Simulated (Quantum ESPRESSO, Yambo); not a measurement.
# AgBr (Fm-3m): a self-consistent loop beyond G0W0, cycle by cycle, part 2 of 2

Aim: iterate the self-energy on AgBr (Fm-3m) and follow the gap from cycle to cycle.

Quantum ESPRESSO 7.5 and Yambo 5.3.0; PBE and many-body steps on it, plane waves. Known limits of the many-body steps: not at the basis limit; d shell near the gap, gap tends to lie low; no spin-orbit coupling; coarse k mesh.

So far. Step 4 (G0W0): The gap on the mesh goes from 0.67 eV to 2.03 eV, a correction of +1.35 eV. Step 5 (evGW0, cycle 1): Against G0W0 in Yambo (4×4×4 mesh, 125 bands, screening to 197.3 eV, Godby-Needs plasmon pole), the gap moves by +0.148 eV.

The database entry behind the starting cell differs from later determinations by our own check (about 0.6 % short of the room-temperature cell), so it need not match the best structure at ambient conditions.

### 6. evGW0, cycle 2

Level of this step: evGW0 on PBE, plane waves, norm-conserving pseudopotentials (Yambo).

The corrected levels of the last cycle go back in.

Input file gw3.in:

```
HF_and_locXC
gw0
dyson
ppa
em1d
rim_cut
RandQpts= 1000000
RandGvec= 1 RL
EXXRLvcs= 76 Ry
VXCRLvcs= 304 Ry
Chimod= "HARTREE"
% BndsRnXp
 1 | 125 |
%
NGsBlkXp= 14.5 Ry
% LongDrXp
 1 | 1 | 1 |
%
% GbndRnge
 1 | 125 |
%
DysSolver= "n"
ExtendOut
PPAPntXp= 27.21138 eV
% QPkrange
 1 | 8 | 11 | 22 |
%
GfnQPdb= "E < ./gw2_fix/ndb.QP"
```

Launch:

```bash
$ OMP_NUM_THREADS=1 mpirun -n 4 yambo -F gw3.in -J gw3,gw1_W -C gw3 > gw3.log
```

What it wrote:

```text
 Yambo, version 5.3.0

 [02] CORE Variables Setup
 =========================

  [... cell, symmetries and grids as in the set-up ...]

  [02.05] Energies & Occupations
  ==============================

  [X] === General ===
  [X] Electronic Temperature                        :  0.000000  0.000000 [eV K]
  [X] Bosonic    Temperature                        :  0.000000  0.000000 [eV K]
  [X] Finite Temperature mode                       : no
  [X] El. density                                   :  0.76131E+24 [cm-3]
[...]
Sx RL components                                 :   3647

   QP @ state[ 1 ] K range                          :   1   8
   QP @ state[ 1 ] b range                          :  11  22
   GF energies kind                                 : Perdew, Burke & Ernzerhof(X)+Perdew, Burke & Ernzerhof(C)+ E < ./gw1/ndb.QP + @E Fit+ E < ./gw2_fix/
   GF WF`s kind                                     : Perdew, Burke & Ernzerhof(X)+Perdew, Burke & Ernzerhof(C)
   Xs energies kind                                 : Perdew, Burke & Ernzerhof(X)+Perdew, Burke & Ernzerhof(C)
   Xs WF`s kind                                     : Perdew, Burke & Ernzerhof(X)+Perdew, Burke & Ernzerhof(C)

 [13] Game Over & Game summary
```

This step gave:

- quasiparticle gap on the mesh: 2.192 eV
- gap of the density functional on the mesh: 0.6724 eV
- k of the valence top: 0, 0, -0.5
- k of the conduction bottom: 0, 0, 0
- least direct quasiparticle gap on the computed points: 4.687 eV

Against the cycle before, the gap moves by +0.018 eV.

The program's own table gives 2.430 eV, which is too large where the input levels are shifted: this version takes Σc at the unshifted level E₀, yet steps from the shifted one. The value above is the Newton step from E₀, E₀ + Z(Σc + Σx − Vxc), rebuilt from the printed columns.

### 7. evGW0, cycle 3

gw4.in, as its differences from gw3.in of step 6:

```diff
@@ -27,2 +27,2 @@
 %
-GfnQPdb= "E < ./gw2_fix/ndb.QP"
+GfnQPdb= "E < ./gw3_fix/ndb.QP"
```

Launch:

```bash
$ OMP_NUM_THREADS=1 mpirun -n 4 yambo -F gw4.in -J gw4,gw1_W -C gw4 > gw4.log
```

What it wrote:

```text
 Yambo, version 5.3.0

 [02] CORE Variables Setup
 =========================

  [... cell, symmetries and grids as in the set-up ...]

  [02.05] Energies & Occupations
  ==============================

  [X] === General ===
  [X] Electronic Temperature                        :  0.000000  0.000000 [eV K]
  [X] Bosonic    Temperature                        :  0.000000  0.000000 [eV K]
  [X] Finite Temperature mode                       : no
  [X] El. density                                   :  0.76131E+24 [cm-3]
[...]
Sx RL components                                 :   3647

   QP @ state[ 1 ] K range                          :   1   8
   QP @ state[ 1 ] b range                          :  11  22
   GF energies kind                                 : Perdew, Burke & Ernzerhof(X)+Perdew, Burke & Ernzerhof(C)+ E < ./gw1/ndb.QP + @E Fit+ E < ./gw2_fix/
   GF WF`s kind                                     : Perdew, Burke & Ernzerhof(X)+Perdew, Burke & Ernzerhof(C)
   Xs energies kind                                 : Perdew, Burke & Ernzerhof(X)+Perdew, Burke & Ernzerhof(C)
   Xs WF`s kind                                     : Perdew, Burke & Ernzerhof(X)+Perdew, Burke & Ernzerhof(C)

 [13] Game Over & Game summary
```

Numbers from this step:

| Property | Result |
| --- | --- |
| quasiparticle gap on the mesh | 2.194 eV |
| gap of the density functional on the mesh | 0.6724 eV |
| k of the valence top | 0, 0, -0.5 |
| k of the conduction bottom | 0, 0, 0 |
| least direct quasiparticle gap on the computed points | 4.690 eV |

Against the cycle before, the gap moves by +0.002 eV.

The program's own table gives 2.434 eV, which is too large where the input levels are shifted: this version takes Σc at the unshifted level E₀, yet steps from the shifted one. The value above is the Newton step from E₀, E₀ + Z(Σc + Σx − Vxc), rebuilt from the printed columns.

### 8. evGW, cycle 1

This step: evGW on PBE, plane waves, norm-conserving pseudopotentials.

gw5.in, as its differences from gw4.in of step 7:

```diff
@@ -27,2 +27,3 @@
 %
-GfnQPdb= "E < ./gw3_fix/ndb.QP"
+GfnQPdb= "E < ./gw1/ndb.QP"
+XfnQPdb= "E < ./gw1/ndb.QP"
```

Launch:

```bash
$ OMP_NUM_THREADS=1 mpirun -n 4 yambo -F gw5.in -J gw5 -C gw5 > gw5.log
```

What it wrote:

```text
 Yambo, version 5.3.0

 [02] CORE Variables Setup
 =========================

  [... cell, symmetries and grids as in the set-up ...]

  [02.05] Energies & Occupations
  ==============================

  [X] === General ===
  [X] Electronic Temperature                        :  0.000000  0.000000 [eV K]
  [X] Bosonic    Temperature                        :  0.000000  0.000000 [eV K]
  [X] Finite Temperature mode                       : no
  [X] El. density                                   :  0.76131E+24 [cm-3]
[...]
Sx RL components                                 :   3647

   QP @ state[ 1 ] K range                          :   1   8
   QP @ state[ 1 ] b range                          :  11  22
   GF energies kind                                 : Perdew, Burke & Ernzerhof(X)+Perdew, Burke & Ernzerhof(C)+ E < ./gw1/ndb.QP + @E Fit
   GF WF`s kind                                     : Perdew, Burke & Ernzerhof(X)+Perdew, Burke & Ernzerhof(C)
   Xs energies kind                                 : Perdew, Burke & Ernzerhof(X)+Perdew, Burke & Ernzerhof(C)
   Xs WF`s kind                                     : Perdew, Burke & Ernzerhof(X)+Perdew, Burke & Ernzerhof(C)

 [15] Game Over & Game summary
```

Numbers from this step:

```yaml
quasiparticle_gap_on_the_mesh: 2.433 eV
gap_of_the_density_functional_on_the_mesh: 0.6724 eV
k_of_the_valence_top: 0, 0, -0.5
k_of_the_conduction_bottom: 0, 0, 0
least_direct_quasiparticle_gap_on_the_computed_points: 4.931 eV
```

Against G0W0 in Yambo (4×4×4 mesh, 125 bands, screening to 197.3 eV, Godby-Needs plasmon pole), the gap moves by +0.408 eV.

The program's own table gives 2.631 eV, which is too large where the input levels are shifted: this version takes Σc at the unshifted level E₀, yet steps from the shifted one. The value above is the Newton step from E₀, E₀ + Z(Σc + Σx − Vxc), rebuilt from the printed columns.

### 9. evGW, cycle 2

gw6.in, as its differences from gw5.in of step 8:

```diff
@@ -27,3 +27,3 @@
 %
-GfnQPdb= "E < ./gw1/ndb.QP"
-XfnQPdb= "E < ./gw1/ndb.QP"
+GfnQPdb= "E < ./gw5_fix/ndb.QP"
+XfnQPdb= "E < ./gw5_fix/ndb.QP"
```

Launch:

```bash
$ OMP_NUM_THREADS=1 mpirun -n 4 yambo -F gw6.in -J gw6 -C gw6 > gw6.log
```

What it wrote:

```text
 Yambo, version 5.3.0

 [02] CORE Variables Setup
 =========================

  [... cell, symmetries and grids as in the set-up ...]

  [02.05] Energies & Occupations
  ==============================

  [X] === General ===
  [X] Electronic Temperature                        :  0.000000  0.000000 [eV K]
  [X] Bosonic    Temperature                        :  0.000000  0.000000 [eV K]
  [X] Finite Temperature mode                       : no
  [X] El. density                                   :  0.76131E+24 [cm-3]
[...]
Sx RL components                                 :   3647

   QP @ state[ 1 ] K range                          :   1   8
   QP @ state[ 1 ] b range                          :  11  22
   GF energies kind                                 : Perdew, Burke & Ernzerhof(X)+Perdew, Burke & Ernzerhof(C)+ E < ./gw1/ndb.QP + @E Fit+ E < ./gw5_fix/
   GF WF`s kind                                     : Perdew, Burke & Ernzerhof(X)+Perdew, Burke & Ernzerhof(C)
   Xs energies kind                                 : Perdew, Burke & Ernzerhof(X)+Perdew, Burke & Ernzerhof(C)
   Xs WF`s kind                                     : Perdew, Burke & Ernzerhof(X)+Perdew, Burke & Ernzerhof(C)

 [15] Game Over & Game summary
```

Numbers from this step:

* quasiparticle gap on the mesh: 2.565 eV
* gap of the density functional on the mesh: 0.6724 eV
* k of the valence top: 0, 0, -0.5
* k of the conduction bottom: 0, 0, 0
* least direct quasiparticle gap on the computed points: 5.061 eV

Against the cycle before, the gap moves by +0.132 eV.

The program's own table gives 2.809 eV, which is too large where the input levels are shifted: this version takes Σc at the unshifted level E₀, yet steps from the shifted one. The value above is the Newton step from E₀, E₀ + Z(Σc + Σx − Vxc), rebuilt from the printed columns.

### 10. evGW, cycle 3

gw7.in, as its differences from gw6.in of step 9:

```diff
@@ -27,3 +27,3 @@
 %
-GfnQPdb= "E < ./gw5_fix/ndb.QP"
-XfnQPdb= "E < ./gw5_fix/ndb.QP"
+GfnQPdb= "E < ./gw6_fix/ndb.QP"
+XfnQPdb= "E < ./gw6_fix/ndb.QP"
```

Launch:

```bash
$ OMP_NUM_THREADS=1 mpirun -n 4 yambo -F gw7.in -J gw7 -C gw7 > gw7.log
```

What it wrote:

```text
 Yambo, version 5.3.0

 [02] CORE Variables Setup
 =========================

  [... cell, symmetries and grids as in the set-up ...]

  [02.05] Energies & Occupations
  ==============================

  [X] === General ===
  [X] Electronic Temperature                        :  0.000000  0.000000 [eV K]
  [X] Bosonic    Temperature                        :  0.000000  0.000000 [eV K]
  [X] Finite Temperature mode                       : no
  [X] El. density                                   :  0.76131E+24 [cm-3]
[...]
Sx RL components                                 :   3647

   QP @ state[ 1 ] K range                          :   1   8
   QP @ state[ 1 ] b range                          :  11  22
   GF energies kind                                 : Perdew, Burke & Ernzerhof(X)+Perdew, Burke & Ernzerhof(C)+ E < ./gw1/ndb.QP + @E Fit+ E < ./gw5_fix/
   GF WF`s kind                                     : Perdew, Burke & Ernzerhof(X)+Perdew, Burke & Ernzerhof(C)
   Xs energies kind                                 : Perdew, Burke & Ernzerhof(X)+Perdew, Burke & Ernzerhof(C)
   Xs WF`s kind                                     : Perdew, Burke & Ernzerhof(X)+Perdew, Burke & Ernzerhof(C)

 [15] Game Over & Game summary
```

Numbers from this step:

```yaml
quasiparticle_gap_on_the_mesh: 2.607 eV
gap_of_the_density_functional_on_the_mesh: 0.6724 eV
k_of_the_valence_top: 0, 0, -0.5
k_of_the_conduction_bottom: 0, 0, 0
least_direct_quasiparticle_gap_on_the_computed_points: 5.101 eV
```

Against the cycle before, the gap moves by +0.042 eV.

The program's own table gives 2.865 eV, which is too large where the input levels are shifted: this version takes Σc at the unshifted level E₀, yet steps from the shifted one. The value above is the Newton step from E₀, E₀ + Z(Σc + Σx − Vxc), rebuilt from the printed columns.

### 11. evGW, cycle 4

gw8.in, as its differences from gw7.in of step 10:

```diff
@@ -27,3 +27,3 @@
 %
-GfnQPdb= "E < ./gw6_fix/ndb.QP"
-XfnQPdb= "E < ./gw6_fix/ndb.QP"
+GfnQPdb= "E < ./gw7_fix/ndb.QP"
+XfnQPdb= "E < ./gw7_fix/ndb.QP"
```

Launch:

```bash
$ OMP_NUM_THREADS=1 mpirun -n 4 yambo -F gw8.in -J gw8 -C gw8 > gw8.log
```

What it wrote:

```text
 Yambo, version 5.3.0

 [02] CORE Variables Setup
 =========================

  [... cell, symmetries and grids as in the set-up ...]

  [02.05] Energies & Occupations
  ==============================

  [X] === General ===
  [X] Electronic Temperature                        :  0.000000  0.000000 [eV K]
  [X] Bosonic    Temperature                        :  0.000000  0.000000 [eV K]
  [X] Finite Temperature mode                       : no
  [X] El. density                                   :  0.76131E+24 [cm-3]
[...]
Sx RL components                                 :   3647

   QP @ state[ 1 ] K range                          :   1   8
   QP @ state[ 1 ] b range                          :  11  22
   GF energies kind                                 : Perdew, Burke & Ernzerhof(X)+Perdew, Burke & Ernzerhof(C)+ E < ./gw1/ndb.QP + @E Fit+ E < ./gw5_fix/
   GF WF`s kind                                     : Perdew, Burke & Ernzerhof(X)+Perdew, Burke & Ernzerhof(C)
   Xs energies kind                                 : Perdew, Burke & Ernzerhof(X)+Perdew, Burke & Ernzerhof(C)
   Xs WF`s kind                                     : Perdew, Burke & Ernzerhof(X)+Perdew, Burke & Ernzerhof(C)

 [15] Game Over & Game summary
```

This step gave:

```
quasiparticle gap on the mesh                         : 2.621 eV
gap of the density functional on the mesh             : 0.6724 eV
k of the valence top                                  : 0, 0, -0.5
k of the conduction bottom                            : 0, 0, 0
least direct quasiparticle gap on the computed points : 5.118 eV
```

Against the cycle before, the gap moves by +0.014 eV.

The program's own table gives 2.884 eV, which is too large where the input levels are shifted: this version takes Σc at the unshifted level E₀, yet steps from the shifted one. The value above is the Newton step from E₀, E₀ + Z(Σc + Σx − Vxc), rebuilt from the printed columns.

### 12. evGW, cycle 5

gw9.in, as its differences from gw8.in of step 11:

```diff
@@ -27,3 +27,3 @@
 %
-GfnQPdb= "E < ./gw7_fix/ndb.QP"
-XfnQPdb= "E < ./gw7_fix/ndb.QP"
+GfnQPdb= "E < ./gw8_fix/ndb.QP"
+XfnQPdb= "E < ./gw8_fix/ndb.QP"
```

Launch:

```bash
$ OMP_NUM_THREADS=1 mpirun -n 4 yambo -F gw9.in -J gw9 -C gw9 > gw9.log
```

What it wrote:

```text
 Yambo, version 5.3.0

 [02] CORE Variables Setup
 =========================

  [... cell, symmetries and grids as in the set-up ...]

  [02.05] Energies & Occupations
  ==============================

  [X] === General ===
  [X] Electronic Temperature                        :  0.000000  0.000000 [eV K]
  [X] Bosonic    Temperature                        :  0.000000  0.000000 [eV K]
  [X] Finite Temperature mode                       : no
  [X] El. density                                   :  0.76131E+24 [cm-3]
[...]
Sx RL components                                 :   3647

   QP @ state[ 1 ] K range                          :   1   8
   QP @ state[ 1 ] b range                          :  11  22
   GF energies kind                                 : Perdew, Burke & Ernzerhof(X)+Perdew, Burke & Ernzerhof(C)+ E < ./gw1/ndb.QP + @E Fit+ E < ./gw5_fix/
   GF WF`s kind                                     : Perdew, Burke & Ernzerhof(X)+Perdew, Burke & Ernzerhof(C)
   Xs energies kind                                 : Perdew, Burke & Ernzerhof(X)+Perdew, Burke & Ernzerhof(C)
   Xs WF`s kind                                     : Perdew, Burke & Ernzerhof(X)+Perdew, Burke & Ernzerhof(C)

 [15] Game Over & Game summary
```

Numbers from this step:

```yaml
quasiparticle_gap_on_the_mesh: 2.625 eV
gap_of_the_density_functional_on_the_mesh: 0.6724 eV
k_of_the_valence_top: 0, 0, -0.5
k_of_the_conduction_bottom: 0, 0, 0
least_direct_quasiparticle_gap_on_the_computed_points: 5.120 eV
```

Against the cycle before, the gap moves by +0.004 eV.

The program's own table gives 2.889 eV, which is too large where the input levels are shifted: this version takes Σc at the unshifted level E₀, yet steps from the shifted one. The value above is the Newton step from E₀, E₀ + Z(Σc + Σx − Vxc), rebuilt from the printed columns.

### 13. Side by side

```tsv
run	mesh	bands	screening cutoff (eV)	DFT gap (eV)	gap on the mesh (eV)	direct (eV)
G0W0	4×4×4	125	197.3	0.672	2.026	4.493
evGW0, cycle 1	4×4×4	125	197.3	0.672	2.174	4.665
evGW0, cycle 2	4×4×4	125	197.3	0.672	2.192	4.687
evGW0, cycle 3	4×4×4	125	197.3	0.672	2.194	4.690
evGW, cycle 1	4×4×4	125	197.3	0.672	2.433	4.931
evGW, cycle 2	4×4×4	125	197.3	0.672	2.565	5.061
evGW, cycle 3	4×4×4	125	197.3	0.672	2.607	5.101
evGW, cycle 4	4×4×4	125	197.3	0.672	2.621	5.118
evGW, cycle 5	4×4×4	125	197.3	0.672	2.625	5.120
```

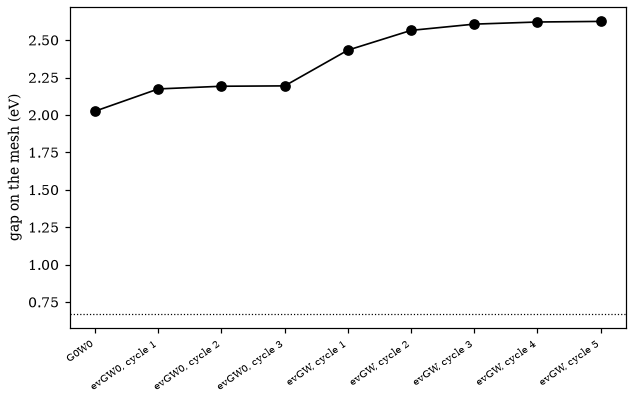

The gap through the cycles; the dotted line is the starting gap.

### 14. Outcome

```
G0W0           : 2.026 eV
evGW0, cycle 1 : 2.174 eV
evGW0, cycle 2 : 2.192 eV
evGW0, cycle 3 : 2.194 eV
evGW, cycle 1  : 2.433 eV
evGW, cycle 2  : 2.565 eV
evGW, cycle 3  : 2.607 eV
evGW, cycle 4  : 2.621 eV
evGW, cycle 5  : 2.625 eV
known limits   : not at the basis limit; d shell near the gap, gap tends to lie low; no spin-orbit coupling; coarse k mesh
```

In words: evGW0 ends at 2.19 eV, +0.17 eV from G0W0, after 3 cycles; the last moved the gap by 0.002 eV. evGW ends at 2.63 eV, +0.60 eV from G0W0, after 5 cycles; the last moved the gap by 0.004 eV. Bands and cutoff are finite, so the gap is not at the basis limit. The miss can reach some tenths of an eV and take either sign; the mesh is an error of its own. The 4×4×4 mesh is coarse for this cell, which bears on the long-range parts of exchange and screening. A d shell, filled or nearly so, lies near the gap. One-shot GW converges very slowly in bands there, not always from below, and on a semilocal start the gap tends to come out low; starts rich in exact exchange can overshoot instead. The many-body steps are scalar-relativistic: spin-orbit coupling is not in them.

[Paths, hosts, dates, memory and timing lines, banners, echoed tables and standing remarks are left out of the program output.]

[Logs are printed without paths, hosts, clocks, repeated set-up lines and the standing remarks that a program may print on its own settings, such as how far it seeks lower states.]

[Runs of the session that timed out or met a known fault of the program may be left out.]

[Hosts, paths, dates, database ids (printed as entryN), source tags and the programs' standing remarks are cut or masked in the printed files.]
